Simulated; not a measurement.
## Ti$_{9}$O: geometry relaxation (part 2 of 3)

Continued. System: Ti$_{9}$O (slab, 10 atoms in the cell). Method: DFT PBE, scalar-relativistic, plane waves, PAW, PAW set soft_1, no spin polarisation; cutoff 420 eV, 9×4×1 k-mesh, Gaussian smearing of 0.1 eV. The structure derives from a Materials Project entry. The input holds or restrains some coordinates. Forces given for the steps count only the free coordinates.

Geometry of the input (Å; fractional positions):
```
2.8320  0.0000  0.0000
0.0000  7.9317  0.0000
0.0000  0.0000  19.9269
Ti 0.0000  0.5000  0.2007
Ti 0.5000  0.1667  0.2007
Ti 0.5000  0.8333  0.2007
Ti 0.0000  0.0000  0.3122
Ti 0.5000  0.6685  0.3109
Ti 0.5000  0.3315  0.3109
Ti 0.0000  0.5000  0.4178
Ti 0.5000  0.1666  0.4229
Ti 0.5000  0.8334  0.4229
O  0.6667  0.3333  0.4871
```

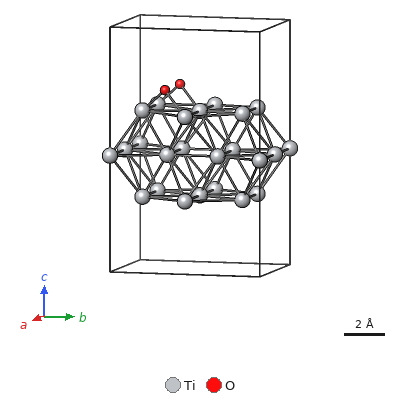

Fig. 1: The geometry at step 2 of the log (ball-and-stick view of the 2 × 1 repeat of the cell, with the vacuum cut short, seen slightly off an axis).

### Log, continued
```
SCF iter   1: F=—  HF=-23060.957152 eV  |F-HF|=—  |Δ(HF+E_count)|=         —  Δρ=2.54e-3  dr2=3.80e-2  ethr=2.72e-4  p=-0.053 e·Å  D=-2.13e-2 V/Å  ΔV_dip=0.43 eV  dr2_dipole=1.89e-3  V_vac-E_F(+/−)=4.81/4.38 eV  ⟨swp⟩=3.1  Hψ=2314  notcnv=0  defer=41
efield: sawtooth ramp at fractional position 0.8239 (handed on by an earlier solve), width 0.0400; the density the first Hamiltonian is built on has a dipole p = -0.053 e·Å; the dipole correction subtracts the counter field D = -2.13e-2 V/Å, which shifts the + side's vacuum level by +0.43 eV against the − side's; the planar-averaged density in the ramp window peaks in size at 4.2e-6 e/Å³
preconditioner: auto → LDOS  [metal: Δε(μ)=0.020 eV  Ē_g=2.662 eV  σ=0.100 eV  W_gap=0.11  n_scr=56 (ndim 8)  ℏωp=11.1 eV  f_vac=0.565  D(μ)=15.48/eV (n_scr^D=114)  β→1.0]
SCF iter   2: F=—  HF=-23060.947508 eV  |F-HF|=—  |Δ(HF+E_count)|=   9.64e-3  Δρ=1.30e-3  dr2=1.35e-2  ethr=3.34e-5  p=-0.031 e·Å  D=-1.25e-2 V/Å  ΔV_dip=0.25 eV  dr2_dipole=2.54e-3  V_vac-E_F(+/−)=4.63/4.38 eV  ⟨swp⟩=2.8  Hψ=1961  notcnv=0  defer=39
SCF iter   3: F=—  HF=-23060.945600 eV  |F-HF|=—  |Δ(HF+E_count)|=   1.91e-3  Δρ=3.39e-4  dr2=1.80e-3  ethr=1.19e-5  p=-0.035 e·Å  D=-1.43e-2 V/Å  ΔV_dip=0.28 eV  dr2_dipole=2.81e-4  V_vac-E_F(+/−)=4.67/4.38 eV  ⟨swp⟩=2.0  Hψ=1679  notcnv=0  defer=39
SCF iter   4: F=—  HF=-23060.945611 eV  |F-HF|=—  |Δ(HF+E_count)|=   1.16e-5  Δρ=1.51e-4  dr2=2.40e-4  ethr=1.58e-6  p=-0.034 e·Å  D=-1.38e-2 V/Å  ΔV_dip=0.28 eV  dr2_dipole=3.17e-5  V_vac-E_F(+/−)=4.66/4.38 eV  ⟨swp⟩=2.3  Hψ=1738  notcnv=0  defer=39
SCF iter   5: F=-23060.945593 eV  HF=-23060.945618 eV  |F-HF|=2.52e-5  |Δ(HF+E_count)|=   6.81e-6  Δρ=7.37e-5  dr2=4.14e-5  ethr=6.86e-8  p=-0.034 e·Å  D=-1.38e-2 V/Å  ΔV_dip=0.27 eV  dr2_dipole=2.21e-6  V_vac-E_F(+/−)=4.66/4.38 eV  ⟨swp⟩=23.3  Hψ=14328  notcnv=0
SCF 3 converged in 5 iterations: F = -23060.945593 eV  dr2 = 4.14e-5
  Residual-converged pass: ⟨swp⟩=1.1  Hψ=1388  notcnv=0  max |occ|·‖R‖ = 7.0e-9 eV (tolerance 1.0e-8 eV)  dr2=4.14e-5  dr2_onsite=1.85e-6  max |Δocc| = 3.0e-11
relax step   3: F+E_penalty+E_count = -23060.94559306 eV  Δ(F+E_penalty+E_count) = -4.004e-2 eV  max|allowed force component| = 1.155e-1 eV/Å  Δτ_max = 0.0778 Å  (5 SCF iters, dr2 threshold 7.82e-5 eV, accepted)
SCF iter   1: F=—  HF=-23060.945623 eV  |F-HF|=—  |Δ(HF+E_count)|=         —  Δρ=2.52e-4  dr2=3.83e-4  ethr=2.61e-6  p=-0.034 e·Å  D=-1.38e-2 V/Å  ΔV_dip=0.27 eV  dr2_dipole=2.71e-5  V_vac-E_F(+/−)=4.66/4.38 eV  ⟨swp⟩=2.4  Hψ=2084  notcnv=0
efield: sawtooth ramp at fractional position 0.8239 (handed on by an earlier solve), width 0.0400; the density the first Hamiltonian is built on has a dipole p = -0.034 e·Å; the dipole correction subtracts the counter field D = -1.38e-2 V/Å, which shifts the + side's vacuum level by +0.27 eV against the − side's; the planar-averaged density in the ramp window peaks in size at 4.2e-6 e/Å³
preconditioner: auto → LDOS  [metal: Δε(μ)=0.023 eV  Ē_g=2.668 eV  σ=0.100 eV  W_gap=0.13  n_scr=56 (ndim 8)  ℏωp=11.1 eV  f_vac=0.565  D(μ)=15.50/eV (n_scr^D=114)  β→1.0]
SCF iter   2: F=—  HF=-23060.946033 eV  |F-HF|=—  |Δ(HF+E_count)|=   4.10e-4  Δρ=1.44e-4  dr2=1.45e-4  ethr=3.36e-7  p=-0.036 e·Å  D=-1.45e-2 V/Å  ΔV_dip=0.29 eV  dr2_dipole=8.39e-6  V_vac-E_F(+/−)=4.67/4.38 eV  ⟨swp⟩=2.7  Hψ=1941  notcnv=0
SCF iter   3: F=—  HF=-23060.946014 eV  |F-HF|=—  |Δ(HF+E_count)|=   1.87e-5  Δρ=2.68e-5  dr2=9.64e-6  ethr=1.27e-7  p=-0.035 e·Å  D=-1.43e-2 V/Å  ΔV_dip=0.29 eV  dr2_dipole=1.24e-6  V_vac-E_F(+/−)=4.67/4.38 eV  ⟨swp⟩=2.0  Hψ=1673  notcnv=0
SCF iter   4: F=—  HF=-23060.946015 eV  |F-HF|=—  |Δ(HF+E_count)|=   9.61e-7  Δρ=9.91e-6  dr2=1.52e-6  ethr=8.46e-9  p=-0.036 e·Å  D=-1.44e-2 V/Å  ΔV_dip=0.29 eV  dr2_dipole=1.41e-7  V_vac-E_F(+/−)=4.67/4.38 eV  ⟨swp⟩=2.2  Hψ=1705  notcnv=0
SCF iter   5: F=-23060.946015 eV  HF=-23060.946015 eV  |F-HF|=1.70e-7  |Δ(HF+E_count)|=   3.85e-7  Δρ=5.72e-6  dr2=3.50e-7  ethr=7.32e-10  p=-0.036 e·Å  D=-1.44e-2 V/Å  ΔV_dip=0.29 eV  dr2_dipole=2.00e-8  V_vac-E_F(+/−)=4.67/4.38 eV  ⟨swp⟩=18.3  Hψ=10744  notcnv=0
SCF 4 converged in 5 iterations: F = -23060.946015 eV  dr2 = 3.50e-7
  Residual-converged pass: ⟨swp⟩=1.1  Hψ=1388  notcnv=0  max |occ|·‖R‖ = 7.0e-9 eV (tolerance 1.0e-8 eV)  dr2=3.50e-7  dr2_onsite=1.30e-8  max |Δocc| = 3.3e-11
relax step   4: F+E_penalty+E_count = -23060.94601523 eV  Δ(F+E_penalty+E_count) = -4.222e-4 eV  max|allowed force component| = 8.889e-4 eV/Å  Δτ_max = 0.0069 Å  (5 SCF iters, dr2 threshold 8.34e-7 eV, accepted)
iter 1 solved again at ethr=3.04e-10 eV; its pass at ethr=3.10e-3 eV (dr2=3.47e-7 eV) is discarded
SCF iter   1: F=—  HF=-23060.945605 eV  |F-HF|=—  |Δ(HF+E_count)|=         —  Δρ=5.72e-6  dr2=3.46e-7  ethr=3.04e-10  p=-0.036 e·Å  D=-1.44e-2 V/Å  ΔV_dip=0.29 eV  dr2_dipole=2.43e-8  V_vac-E_F(+/−)=4.67/4.38 eV  ⟨swp⟩=1.0  Hψ=3192  notcnv=0
efield: sawtooth ramp at fractional position 0.8239 (handed on by an earlier solve), width 0.0400; the density the first Hamiltonian is built on has a dipole p = -0.036 e·Å; the dipole correction subtracts the counter field D = -1.44e-2 V/Å, which shifts the + side's vacuum level by +0.29 eV against the − side's; the planar-averaged density in the ramp window peaks in size at 4.3e-6 e/Å³
preconditioner: auto → LDOS  [metal: Δε(μ)=0.023 eV  Ē_g=2.667 eV  σ=0.100 eV  W_gap=0.13  n_scr=56 (ndim 8)  ℏωp=11.1 eV  f_vac=0.565  D(μ)=15.49/eV (n_scr^D=114)  β→1.0]
SCF iter   2: F=—  HF=-23060.946016 eV  |F-HF|=—  |Δ(HF+E_count)|=   4.10e-4  Δρ=6.07e-6  dr2=4.07e-7  ethr=3.04e-10  p=-0.036 e·Å  D=-1.44e-2 V/Å  ΔV_dip=0.29 eV  dr2_dipole=8.87e-10  V_vac-E_F(+/−)=4.67/4.38 eV  ⟨swp⟩=2.0  Hψ=2195  notcnv=0
SCF iter   3: F=-23060.946016 eV  HF=-23060.946016 eV  |F-HF|=6.13e-9  |Δ(HF+E_count)|=   5.44e-9  Δρ=1.40e-6  dr2=1.46e-8  ethr=8.77e-11  p=-0.036 e·Å  D=-1.44e-2 V/Å  ΔV_dip=0.29 eV  dr2_dipole=4.67e-10  V_vac-E_F(+/−)=4.67/4.38 eV  ⟨swp⟩=9.4  Hψ=8754  notcnv=0
SCF 5 converged in 3 iterations: F = -23060.946016 eV  dr2 = 1.46e-8
relax step   5: F+E_penalty+E_count = -23060.94601553 eV  Δ(F+E_penalty+E_count) = -2.995e-7 eV  max|allowed force component| = 8.243e-4 eV/Å  Δτ_max = 0.0000 Å  (3 SCF iters, accepted)
WARN: The output density's exchange-correlation potential varies sharply where the density is thin. Do not read a vacuum level from v_tot or v_xc, or from such a field of the output density. On a cell that repeats whose density bears no net charge and no dipole along the vacuum's axis use v_es (v_loc + v_h of the components); under efield.dipole_correction with no amplitude use v_es + v_field, which holds any external_charges[].barrier, or the levels of the report's work_function block, which leave it out; under a non-zero efield.amplitude the vacuum is tilted and has no level; on a cell that repeats and bears such a dipole with no correction it is tilted too, and efield.dipole_correction with no amplitude gives each side of its ramp a level where efield: is served; in a cell that repeats whose density bears a net charge (total_charge, or a fill off its count) it is curved and has none; of a slab under crystal.periodic whose density bears no net charge use v_es, which has a level on each side, short of where the two are joined; of another it falls or rises all the way out and has none; of a slab beside external_charges read slab_vacuum_level instead, which it has where they leave it neutral. The grid or the basis barely resolves most such structure, and the values can differ between equally converged runs; as a rule a tighter scf.convergence.dr2_threshold does not remove it. Where the density itself ripples (under the LDA too) a higher basis.ecutwfc lessens it. The files hold the spikes' plane waves up to the density's cutoff. Files: v_tot_of_output_density and the like, and their columns of v_z.tsv (output.write_potential); v_xc_of_output_density and the like, and their columns of v_comp_z.tsv (output.write_potential_components). Measured: with its Gaussian average of σ = 0.25 Å subtracted twice, the exchange-correlation potential is over 0.1 eV at 58 of the grid points where the equally averaged density (valence and model cores) is under 1e-3 e/Å³, and 0.187 eV at the most among them, at an averaged density of 5.8e-8 e/Å³. The input density's (outcome.potential() and, of a run that writes arrays, v_tot and v_xc) is over 0.1 eV, so measured, at 4 points of its own thin density, 0.110 eV at the most. See output.write_potential in the manual, Limitations
SCF converged after 3 iterations
Free energy (F): -23060.946016 eV
Harris-Foulkes:  -23060.946016 eV  (|F-HF|=6.13e-9)
Internal energy: -23060.868547 eV  (E = F + TS)
E sigma→0 (E₀):  -23060.907281 eV
Entropy (-TS):   -0.077468 eV (-7.747 meV/atom)
Fermi energy:    1.978565 eV
Dipole field:    D = -0.014367 V/Å  (p = -0.035538 e·Å, saw-weighted, corrected)
Work function:   Φ+ = 4.6683 eV   Φ− = 4.3820 eV
Levels:          The Fermi level and band energies are counted from a zero that moves with the ramp; work functions are not
--- Per-component energies (eV) ---
  E_band       = -2687.702889
  E_kinetic    = 2701.283603
  E_local      = -84947.093111  (includes V_loc(G=0)·N_el)
  E_nonlocal   = 601.546628
  E_hartree    = 40982.739533
  E_xc         = -1113.469914
  E_vxc        = -1395.554435  (∫ρ·V_xc dr)
  E_paw        = -9544.731956  (= ΣΔE_a)
  E_vpaw       = -1612.588184  (= ΣTr[D̂ρ^β])
  E_aug_tail   = 0.000037  (compensation charges beyond the density's cutoff)
  E_efield     = 0.000255  (sawtooth field / dipole correction)
  E_vefield    = -0.788041  (∫n·V_field dr)
  E_ewald      = 28258.856377
  E_smearing   = -0.077468  (= −TS)
  E_closure    = 0.000000  (closes the sum)
  Σ components = -23060.946016   (vs F -23060.946016, Δ=0.00e0)
--- Forces (eV/Å), atoms counted from 1 ---
  atom   1  Ti    -0.01212235     0.07202874     0.23014167
  atom   2  Ti     0.01489837    -0.04358098     0.00723287
  atom   3  Ti    -0.00463176    -0.03700747    -0.19332158
  atom   4  Ti    -0.04485495    -0.15288022    -0.28957552
  atom   5  Ti     0.05531294    -0.03155549    -0.10494566
  atom   6  Ti     0.02576705     0.06575169    -0.64502992
  atom   7  Ti    -0.13605722    -0.49328696     1.17114560
  atom   8  Ti    -0.47332504    -0.64807023    -0.13508927
  atom   9  Ti     0.05580170    -0.59021909    -0.03978306
  atom  10  O      0.51921634     1.85882412    -0.00082431
  max |Σ_I F_I| component: 4.92e-5 eV/Å
--- Band table (eV; the first three rows and the last of 19) ---
  k-point 0: bands = ["-55.1148", "-54.9737", "-54.8204", "-54.7221", "-54.6892", "-54.6243", "-54.5676", "-54.4376", "-54.3740", "-31.5788", "-31.4555", "-31.3786", "-31.3700", "-31.2716", "-31.2448", "-31.2042", "-31.1783", "-31.1407", "-31.1173", "-31.0816", "-30.9550", "-30.8890", "-30.8475", "-30.8296", "-30.7456", "-30.7405", "-30.7222", "-30.7196", "-30.6967", "-30.6597", "-30.5487", "-30.5381", "-30.5036", "-30.4782", "-30.4682", "-30.3988", "-16.5600", "-3.5678", "-3.1601", "-2.6622", "-1.7424", "-1.6688", "-1.1865", "-1.0987", "-0.6911", "-0.2281", "-0.0533", "0.4432", "1.0655", "1.1629", "1.4316", "1.5604", "1.6010", "1.6584", "1.6957", "1.7776", "1.7954", "1.8481", "1.9497", "2.0400", "2.2466", "2.4719", "2.5140", "2.6353", "2.7882", "3.0128", "3.1698", "3.2237", "3.3115"]
  k-point 1: bands = ["-55.1146", "-54.9736", "-54.8210", "-54.7217", "-54.6896", "-54.6243", "-54.5676", "-54.4370", "-54.3744", "-31.6048", "-31.4570", "-31.3765", "-31.3536", "-31.2949", "-31.2363", "-31.1981", "-31.1628", "-31.1407", "-31.1181", "-31.0480", "-30.9547", "-30.8994", "-30.8586", "-30.8352", "-30.7424", "-30.7303", "-30.7199", "-30.7190", "-30.6951", "-30.6697", "-30.5399", "-30.5349", "-30.5089", "-30.4813", "-30.4658", "-30.4166", "-16.5596", "-3.4831", "-3.1164", "-2.6348", "-1.9161", "-1.7143", "-1.4932", "-0.7416", "-0.5625", "-0.3404", "-0.0635", "0.4161", "0.7922", "1.1441", "1.3202", "1.4128", "1.4760", "1.5996", "1.7282", "1.8038", "1.9099", "2.0374", "2.1154", "2.2410", "2.3093", "2.5062", "2.5659", "2.6988", "2.8110", "2.9334", "3.1297", "3.2172", "3.2727"]
  k-point 2: bands = ["-55.1145", "-54.9735", "-54.8215", "-54.7214", "-54.6900", "-54.6243", "-54.5675", "-54.4363", "-54.3747", "-31.6258", "-31.4540", "-31.3774", "-31.3672", "-31.2887", "-31.2301", "-31.1898", "-31.1458", "-31.1364", "-31.1219", "-31.0184", "-30.9543", "-30.9159", "-30.8658", "-30.8402", "-30.7442", "-30.7285", "-30.7190", "-30.7180", "-30.6937", "-30.6640", "-30.5326", "-30.5296", "-30.5155", "-30.4840", "-30.4640", "-30.4382", "-16.5593", "-3.4036", "-3.0034", "-2.5552", "-2.3739", "-1.7074", "-1.2397", "-0.9933", "-0.4635", "-0.2205", "0.0074", "0.2175", "0.5964", "1.0389", "1.3406", "1.3582", "1.5483", "1.5863", "1.6994", "1.7956", "1.9348", "2.1843", "2.2291", "2.3126", "2.3496", "2.4842", "2.5957", "2.6710", "2.8062", "3.0803", "3.1058", "3.1462", "3.2889"]
  k-point 18: bands = ["-55.0580", "-54.9181", "-54.7652", "-54.6681", "-54.6312", "-54.5717", "-54.5230", "-54.3855", "-54.3221", "-31.6376", "-31.4795", "-31.4193", "-31.3849", "-31.3230", "-31.2875", "-31.2645", "-31.2463", "-31.2189", "-31.1741", "-31.1687", "-31.1337", "-31.1278", "-31.0684", "-31.0500", "-31.0261", "-30.9406", "-30.8935", "-30.8618", "-30.8078", "-30.7747", "-30.7514", "-30.6953", "-30.6494", "-30.5129", "-30.4494", "-30.3927", "-16.2262", "-3.6436", "-2.8534", "-2.3583", "-0.4490", "-0.3354", "-0.2241", "0.0794", "0.1131", "0.2390", "0.2928", "0.4477", "0.6739", "0.7215", "0.7867", "0.9700", "1.1247", "1.3385", "1.5602", "1.8968", "2.0147", "2.1459", "2.2970", "2.3939", "2.5537", "2.7123", "2.7802", "2.8781", "3.0016", "3.1739", "3.2736", "3.6121", "3.7462"]
--- Relaxed structure (5 steps of the walk, 5 accepted, 0 SCFs on fresh bases) ---
  F+E_penalty+E_count = -23060.94601553 eV   max|allowed force component| = 8.243e-4 eV/Å
  atoms:
    - { symbol: Ti, position: [0.0, 0.5, 0.20073384160000002] }
    - { symbol: Ti, position: [0.5, 0.1666666667, 0.20073384160000002] }
    - { symbol: Ti, position: [0.5, 0.8333333333, 0.20073384160000002] }
    - { symbol: Ti, position: [0.0, 0.0, 0.3122110455] }
    - { symbol: Ti, position: [0.5, 0.6684928875000001, 0.3108725352000001] }
    - { symbol: Ti, position: [0.5, 0.3315071125, 0.3108725352000001] }
    - { symbol: Ti, position: [0.0, 0.5, 0.4177589340000001] }
    - { symbol: Ti, position: [0.5, 0.16663642940000004, 0.42289020540000005] }
    - { symbol: Ti, position: [0.5, 0.8333635706, 0.42289020540000005] }
    - { symbol: O, position: [0.6666666667, 0.3333030960000001, 0.47619081985259254] }
```

### Trajectory as extended XYZ (Å, eV, eV/Å), 5 frames, from step=1 to step=5
```
10
Lattice="2.8320 0.0000 0.0000 0.0000 7.9317 0.0000 0.0000 0.0000 19.9269" Properties=species:S:1:pos:R:3:forces:R:3 step=1 energy=-23060.59487
Ti    0.0000    3.9658    4.0000   -0.0099   0.0685   0.2375
Ti    1.4160    1.3219    4.0000    0.0108  -0.0555  -0.0124
Ti    1.4160    6.6097    4.0000   -0.0026  -0.0398  -0.1975
Ti    0.0000    0.0000    6.2214   -0.0354  -0.1482  -0.2333
Ti    1.4160    5.3023    6.1947    0.0442  -0.0160  -0.1150
Ti    1.4160    2.6294    6.1947    0.0299   0.0738  -0.4271
Ti    0.0000    3.9658    8.3246   -0.4151  -1.0696   2.1129
Ti    1.4160    1.3217    8.4269    0.0581   1.2996   1.7007
Ti    1.4160    6.6100    8.4269    0.0446  -0.5677  -0.0563
O     1.8880    2.6436    9.7069    0.2754   0.4552  -3.0099
10
Lattice="2.8320 0.0000 0.0000 0.0000 7.9317 0.0000 0.0000 0.0000 19.9269" Properties=species:S:1:pos:R:3:forces:R:3 step=2 energy=-23060.90555
Ti    0.0000    3.9658    4.0000   -0.0113   0.0709   0.2322
Ti    1.4160    1.3219    4.0000    0.0137  -0.0474   0.0006
Ti    1.4160    6.6097    4.0000   -0.0040  -0.0383  -0.1956
Ti    0.0000    0.0000    6.2214   -0.0413  -0.1531  -0.2700
Ti    1.4160    5.3023    6.1947    0.0521  -0.0246  -0.1071
Ti    1.4160    2.6294    6.1947    0.0283   0.0681  -0.5636
Ti    0.0000    3.9658    8.3246   -0.2617  -0.7417   1.5250
Ti    1.4160    1.3217    8.4269   -0.2462   0.1617   0.5471
Ti    1.4160    6.6100    8.4269    0.0522  -0.5862  -0.0485
O     1.8880    2.6436    9.5599    0.4181   1.2902  -1.1184
10
Lattice="2.8320 0.0000 0.0000 0.0000 7.9317 0.0000 0.0000 0.0000 19.9269" Properties=species:S:1:pos:R:3:forces:R:3 step=3 energy=-23060.94559
Ti    0.0000    3.9658    4.0000   -0.0122   0.0726   0.2278
Ti    1.4160    1.3219    4.0000    0.0150  -0.0445   0.0064
Ti    1.4160    6.6097    4.0000   -0.0047  -0.0363  -0.1939
Ti    0.0000    0.0000    6.2214   -0.0452  -0.1533  -0.2908
Ti    1.4160    5.3023    6.1947    0.0556  -0.0312  -0.1036
Ti    1.4160    2.6294    6.1947    0.0255   0.0653  -0.6516
Ti    0.0000    3.9658    8.3246   -0.1215  -0.4647   1.1351
Ti    1.4160    1.3217    8.4269   -0.4992  -0.7397  -0.2049
Ti    1.4160    6.6100    8.4269    0.0561  -0.5893  -0.0381
O     1.8880    2.6436    9.4821    0.5305   1.9205   0.1155
10
Lattice="2.8320 0.0000 0.0000 0.0000 7.9317 0.0000 0.0000 0.0000 19.9269" Properties=species:S:1:pos:R:3:forces:R:3 step=4 energy=-23060.94602
Ti    0.0000    3.9658    4.0000   -0.0121   0.0720   0.2300
Ti    1.4160    1.3219    4.0000    0.0149  -0.0437   0.0072
Ti    1.4160    6.6097    4.0000   -0.0046  -0.0369  -0.1933
Ti    0.0000    0.0000    6.2214   -0.0449  -0.1529  -0.2896
Ti    1.4160    5.3023    6.1947    0.0553  -0.0314  -0.1050
Ti    1.4160    2.6294    6.1947    0.0258   0.0655  -0.6451
Ti    0.0000    3.9658    8.3246   -0.1361  -0.4934   1.1713
Ti    1.4160    1.3217    8.4269   -0.4733  -0.6480  -0.1351
Ti    1.4160    6.6100    8.4269    0.0558  -0.5902  -0.0399
O     1.8880    2.6436    9.4890    0.5192   1.8589  -0.0009
10
Lattice="2.8320 0.0000 0.0000 0.0000 7.9317 0.0000 0.0000 0.0000 19.9269" Properties=species:S:1:pos:R:3:forces:R:3 step=5 energy=-23060.94602
Ti    0.0000    3.9658    4.0000   -0.0121   0.0720   0.2301
Ti    1.4160    1.3219    4.0000    0.0149  -0.0436   0.0072
Ti    1.4160    6.6097    4.0000   -0.0046  -0.0370  -0.1933
Ti    0.0000    0.0000    6.2214   -0.0449  -0.1529  -0.2896
Ti    1.4160    5.3023    6.1947    0.0553  -0.0316  -0.1049
Ti    1.4160    2.6294    6.1947    0.0258   0.0658  -0.6450
Ti    0.0000    3.9658    8.3246   -0.1361  -0.4933   1.1711
Ti    1.4160    1.3217    8.4269   -0.4733  -0.6481  -0.1351
Ti    1.4160    6.6100    8.4269    0.0558  -0.5902  -0.0398
O     1.8880    2.6436    9.4890    0.5192   1.8588  -0.0008
```

### Key numbers

| quantity | value |
| --- | --- |
| outcome | converged under the restraints of the input |
| electrons treated | 114 |
| free energy | −23060.9460 eV |
| work function, top face | 4.67 eV |
| work function, bottom face | 4.38 eV |
| Fermi energy | 1.979 eV |
| gap on the k-point mesh | none (metallic) |
| final volume | 447.60 Å³ |
| work function (upper face) | 4.67 eV |
| largest force (length of the vector) at the end, held atoms and coordinates included | 1.930 eV/Å |
| hardware | 4 threads of Arm Neoverse N1, 98 GiB of memory available, shared host |
| wall time | 2.9 min (CPU time 11 min) |
| peak memory | 1.2 GiB |
